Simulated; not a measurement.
# WH (quartet): B2PLYP, RPA-PBE over vertical spin and charge gaps, def2-TZVP

How well do these functionals follow the top wave-function level for WH (quartet) over vertical spin and charge gaps?

The runs use an electronic-structure code, Gaussian basis; def2-TZVP, all electrons in the functionals, frozen cores in the correlation of double hybrids and RPA.

The runs, in order: B2PLYP, RPA-PBE, at charge 0, quartet; charge 0, doublet; charge 0, sextet; charge 1, triplet; charge 1, quintet.

9 further runs of the same task are left out: 2 for a known fault of the program, 2 that didn't finish, 5 set aside as unsound or not needed. Runs told in other sessions of the task aren't counted.

### Step 1. What is computed

The geometry is a PBE0/def2-TZVP stationary point (not a proven minimum). No spin-orbit coupling is included. Elements past krypton take def2 core potentials.

2 atoms, charge 0, spin multiplicity 4.

Atoms are counted from 1 here; the program's logs count them from 0.

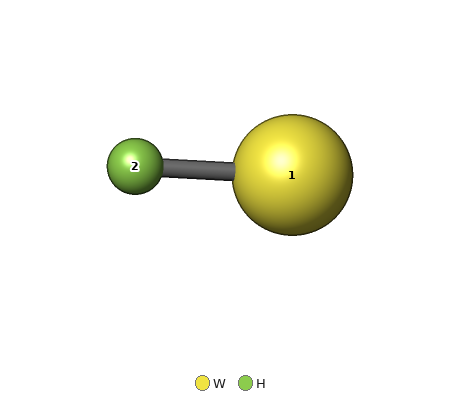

The structure; tungsten yellow, hydrogen green; atoms are numbered from 1 in the order of the file.

No dispersion term is added.

The geometry shown and the zero of energy belong to the point charge 0, quartet. The yardstick, UCCSD(T), and other wave-function levels (R restricted, U unrestricted, valence and pair active spaces) come from earlier runs.

### Step 2. B2PLYP, charge 0, quartet

File in.yaml:

```yaml
crystal:
  periodic: [false, false, false]
  atoms:
    - {symbol: W, position_ang: [0.000000, 0.000000, 0.000000]}
    - {symbol: H, position_ang: [0.000000, 0.000000, 1.689971]}
basis:
  gaussian: {orbitals: def2-TZVP}
magnetization: {spin_polarized: true, initial_magnetization: 3}
hamiltonian: {xc: {name: B2PLYP}}
correlation: {electrons: outside_noble_gas}
```

Run with:

```console
dft run in.yaml --threads 1 --pin off --events-out ev --progress --plain --max-ram 4160MiB --backend cpu
```

Standard output:

```text
Functional definition: B2PLYP
  name "B2PLYP"
  cite "Grimme, J. Chem. Phys. 124, 034108 (2006) doi:10.1063/1.2148954"
  cite "Becke, Phys. Rev. A 38, 3098 (1988) doi:10.1103/PhysRevA.38.3098"
  cite "Lee, Yang & Parr, Phys. Rev. B 37, 785 (1988) doi:10.1103/PhysRevB.37.785"
  parameter a = 0.53
  parameter c = 0.27
  exchange = (1 - a)*b88_x + a*exact_x
  correlation = (1 - c)*lyp_c + c*(mp2_os + mp2_ss)
424 factors; integrals over basis functions are off by at most 8.8e-4 eV
mean field evaluation 1: about -1829.7794 eV, gradient 1.0e1 eV
mean field evaluation 2: about -1829.7803 eV, gradient 1.0e1 eV
mean field evaluation 4: about -1830.3670 eV, gradient 1.0e0 eV
mean field evaluation 8: about -1830.3899 eV, gradient 1.3e-1 eV
mean field evaluation 16: about -1830.3912 eV, gradient 6.2e-4 eV
mean field evaluation 32: about -1830.5287 eV, gradient 1.2e-2 eV
mean field evaluation 64: about -1830.5287 eV, gradient 2.0e-2 eV
mean field evaluation 96: about -1830.5289 eV, gradient 1.9e-3 eV
mean field evaluation 128: about -1830.2940 eV, gradient 1.6e0 eV
mean field -1830.52891429 eV, -67.2706968231 hartree, gradient 2.8e-6 eV, S^2 4.392787; 12 other end points of the search recorded, 0 dependent functions left out
4 core orbitals not correlated: weight in the atoms' cores, before any rotation towards them, 0.999 or more for the frozen orbitals, at most 0.000 for the correlated occupied ones
reference -1830.52902348 eV, -67.2707008359 hartree; 5, 2 occupied and 37, 40 virtual orbitals, 424 factors
second order -3.63808668 eV of doubles, -0.00000000 eV of singles
Total energy: -1831.51130689 eV, -67.3067990852 hartree
```

Wall time 10 s (1 thread of AMD EPYC 7R13, shared host).

From the report: ⟨S²⟩ of the determinant 4.393 (pure quartet: 3.75). The determinant of B2PLYP (⟨S²⟩ 4.39) is far from a pure spin state, so its energy mixes those of several spin states; that is harmless only where they are near-degenerate.

### Step 3. B2PLYP, charge 0, doublet

Changes to in.yaml since step 2:

```diff
@@ -7,3 +7,3 @@
   gaussian: {orbitals: def2-TZVP}
-magnetization: {spin_polarized: true, initial_magnetization: 3}
+magnetization: {spin_polarized: true, initial_magnetization: 1}
 hamiltonian: {xc: {name: B2PLYP}}
```

The command is unchanged.

Standard output:

```text
Functional definition: B2PLYP
  name "B2PLYP"
  cite "Grimme, J. Chem. Phys. 124, 034108 (2006) doi:10.1063/1.2148954"
  cite "Becke, Phys. Rev. A 38, 3098 (1988) doi:10.1103/PhysRevA.38.3098"
  cite "Lee, Yang & Parr, Phys. Rev. B 37, 785 (1988) doi:10.1103/PhysRevB.37.785"
  parameter a = 0.53
  parameter c = 0.27
  exchange = (1 - a)*b88_x + a*exact_x
  correlation = (1 - c)*lyp_c + c*(mp2_os + mp2_ss)
424 factors; integrals over basis functions are off by at most 8.8e-4 eV
mean field evaluation 1: about -1827.4053 eV, gradient 1.2e1 eV
mean field evaluation 2: about -1827.4063 eV, gradient 1.2e1 eV
mean field evaluation 4: about -1828.2622 eV, gradient 1.4e0 eV
mean field evaluation 8: about -1828.3508 eV, gradient 6.2e-1 eV
mean field evaluation 16: about -1828.8605 eV, gradient 1.9e-2 eV
mean field evaluation 32: about -1829.9026 eV, gradient 4.6e-5 eV
mean field evaluation 64: about -1829.9021 eV, gradient 7.5e-2 eV
mean field evaluation 96: about -1829.8465 eV, gradient 5.4e-1 eV
mean field evaluation 128: about -1829.8949 eV, gradient 4.8e-1 eV
mean field -1829.90257022 eV, -67.2476791029 hartree, gradient 2.0e-6 eV, S^2 2.494569; 12 other end points of the search recorded, 0 dependent functions left out
4 core orbitals not correlated: weight in the atoms' cores, before any rotation towards them, 0.999 or more for the frozen orbitals, at most 0.000 for the correlated occupied ones
reference -1829.90268082 eV, -67.2476831674 hartree; 4, 3 occupied and 38, 39 virtual orbitals, 424 factors
second order -3.77805197 eV of doubles, -0.00000000 eV of singles
Total energy: -1830.92275485 eV, -67.2851701967 hartree
```

Wall time 8.5 s (1 thread of AMD EPYC 7R13, shared host).

From the report: ⟨S²⟩ of the determinant 2.495 (pure doublet: 0.75). The determinant of B2PLYP (⟨S²⟩ 2.49) is far from a pure spin state, so its energy mixes those of several spin states; that is harmless only where they are near-degenerate.

From charge 0, quartet: +13.6 kcal/mol.

### Step 4. B2PLYP, charge 0, sextet

Changes to in.yaml since step 3:

```diff
@@ -7,3 +7,3 @@
   gaussian: {orbitals: def2-TZVP}
-magnetization: {spin_polarized: true, initial_magnetization: 1}
+magnetization: {spin_polarized: true, initial_magnetization: 5}
 hamiltonian: {xc: {name: B2PLYP}}
```

Launched as before.

Standard output:

```text
Functional definition: B2PLYP
  name "B2PLYP"
  cite "Grimme, J. Chem. Phys. 124, 034108 (2006) doi:10.1063/1.2148954"
  cite "Becke, Phys. Rev. A 38, 3098 (1988) doi:10.1103/PhysRevA.38.3098"
  cite "Lee, Yang & Parr, Phys. Rev. B 37, 785 (1988) doi:10.1103/PhysRevB.37.785"
  parameter a = 0.53
  parameter c = 0.27
  exchange = (1 - a)*b88_x + a*exact_x
  correlation = (1 - c)*lyp_c + c*(mp2_os + mp2_ss)
424 factors; integrals over basis functions are off by at most 8.8e-4 eV
mean field evaluation 1: about -1830.5767 eV, gradient 1.2e1 eV
mean field evaluation 2: about -1830.5781 eV, gradient 1.2e1 eV
mean field evaluation 4: about -1831.3403 eV, gradient 8.8e-1 eV
mean field evaluation 8: about -1831.3686 eV, gradient 7.4e-2 eV
mean field evaluation 16: about -1831.3687 eV, gradient 1.2e-4 eV
mean field -1831.36866410 eV, -67.3015570595 hartree, gradient 6.8e-6 eV, S^2 8.766737; 0 other end points of the search recorded, 0 dependent functions left out
4 core orbitals not correlated: weight in the atoms' cores, before any rotation towards them, 0.999 or more for the frozen orbitals, at most 0.000 for the correlated occupied ones
reference -1831.36877689 eV, -67.3015612043 hartree; 6, 1 occupied and 36, 41 virtual orbitals, 424 factors
second order -3.04487451 eV of doubles, -0.00000000 eV of singles
Total energy: -1832.19089301 eV, -67.3317734144 hartree
```

Wall time 1.4 s (1 thread of AMD EPYC 7R13, shared host).

From the report: ⟨S²⟩ of the determinant 8.767 (pure sextet: 8.75).

From charge 0, quartet: -15.7 kcal/mol.

### Step 5. B2PLYP, charge 1, triplet

Changes to in.yaml since step 4:

```diff
@@ -7,3 +7,4 @@
   gaussian: {orbitals: def2-TZVP}
-magnetization: {spin_polarized: true, initial_magnetization: 5}
+total_charge: 1
+magnetization: {spin_polarized: true, initial_magnetization: 2}
 hamiltonian: {xc: {name: B2PLYP}}
```

The command is unchanged.

Standard output:

```text
Functional definition: B2PLYP
  name "B2PLYP"
  cite "Grimme, J. Chem. Phys. 124, 034108 (2006) doi:10.1063/1.2148954"
  cite "Becke, Phys. Rev. A 38, 3098 (1988) doi:10.1103/PhysRevA.38.3098"
  cite "Lee, Yang & Parr, Phys. Rev. B 37, 785 (1988) doi:10.1103/PhysRevB.37.785"
  parameter a = 0.53
  parameter c = 0.27
  exchange = (1 - a)*b88_x + a*exact_x
  correlation = (1 - c)*lyp_c + c*(mp2_os + mp2_ss)
424 factors; integrals over basis functions are off by at most 8.8e-4 eV
mean field evaluation 1: about -1819.1294 eV, gradient 1.8e1 eV
mean field evaluation 2: about -1819.1303 eV, gradient 1.8e1 eV
mean field evaluation 4: about -1820.6955 eV, gradient 1.7e0 eV
mean field evaluation 8: about -1821.2011 eV, gradient 9.3e-1 eV
mean field evaluation 16: about -1822.2489 eV, gradient 4.3e0 eV
mean field evaluation 32: about -1822.5802 eV, gradient 2.5e-8 eV
mean field evaluation 64: about -1822.6924 eV, gradient 1.3e-4 eV
mean field evaluation 96: about -1822.5114 eV, gradient 1.2e0 eV
mean field evaluation 128: about -1822.6893 eV, gradient 6.7e-2 eV
mean field evaluation 160: about -1822.6913 eV, gradient 1.0e-1 eV
mean field -1822.69241402 eV, -66.9827107499 hartree, gradient 1.6e-10 eV, S^2 2.995137; 14 other end points of the search recorded, 0 dependent functions left out
4 core orbitals not correlated: weight in the atoms' cores, before any rotation towards them, 0.999 or more for the frozen orbitals, at most 0.000 for the correlated occupied ones
reference -1822.69252769 eV, -66.9827149274 hartree; 4, 2 occupied and 38, 40 virtual orbitals, 424 factors
second order -2.70260122 eV of doubles, -0.00000000 eV of singles
Total energy: -1823.42223002 eV, -67.0095309934 hartree
```

Wall time 23 s (1 thread of AMD EPYC 7R13, shared host).

From the report: ⟨S²⟩ of the determinant 2.995 (pure triplet: 2.00). The determinant of B2PLYP (⟨S²⟩ 3.00) is far from a pure spin state, so its energy mixes those of several spin states; that is harmless only where they are near-degenerate.

From charge 0, quartet: +186.5 kcal/mol.

### Step 6. B2PLYP, charge 1, quintet

Changes to in.yaml since step 5:

```diff
@@ -8,3 +8,3 @@
 total_charge: 1
-magnetization: {spin_polarized: true, initial_magnetization: 2}
+magnetization: {spin_polarized: true, initial_magnetization: 4}
 hamiltonian: {xc: {name: B2PLYP}}
```

Launched as before.

Standard output:

```text
Functional definition: B2PLYP
  name "B2PLYP"
  cite "Grimme, J. Chem. Phys. 124, 034108 (2006) doi:10.1063/1.2148954"
  cite "Becke, Phys. Rev. A 38, 3098 (1988) doi:10.1103/PhysRevA.38.3098"
  cite "Lee, Yang & Parr, Phys. Rev. B 37, 785 (1988) doi:10.1103/PhysRevB.37.785"
  parameter a = 0.53
  parameter c = 0.27
  exchange = (1 - a)*b88_x + a*exact_x
  correlation = (1 - c)*lyp_c + c*(mp2_os + mp2_ss)
424 factors; integrals over basis functions are off by at most 8.8e-4 eV
mean field evaluation 1: about -1822.3289 eV, gradient 1.6e1 eV
mean field evaluation 2: about -1822.3312 eV, gradient 1.6e1 eV
mean field evaluation 4: about -1823.4763 eV, gradient 1.2e0 eV
mean field evaluation 8: about -1823.5095 eV, gradient 1.3e-1 eV
mean field evaluation 16: about -1823.5101 eV, gradient 6.9e-5 eV
mean field evaluation 32: about -1823.5336 eV, gradient 3.6e-3 eV
mean field evaluation 64: about -1823.5306 eV, gradient 2.4e-1 eV
mean field -1823.53362056 eV, -67.0136245201 hartree, gradient 2.4e-6 eV, S^2 6.023107; 8 other end points of the search recorded, 0 dependent functions left out
4 core orbitals not correlated: weight in the atoms' cores, before any rotation towards them, 0.999 or more for the frozen orbitals, at most 0.000 for the correlated occupied ones
reference -1823.53373621 eV, -67.0136287700 hartree; 5, 1 occupied and 37, 41 virtual orbitals, 424 factors
second order -2.39975520 eV of doubles, -0.00000000 eV of singles
Total energy: -1824.18167011 eV, -67.0374399018 hartree
```

Run time: 7 s. Hardware: 1 thread of AMD EPYC 7R13, shared host.

From the report: ⟨S²⟩ of the determinant 6.023 (pure quintet: 6.00).

From charge 0, quartet: +169.0 kcal/mol.

(Part 1 of 2 ends here.)
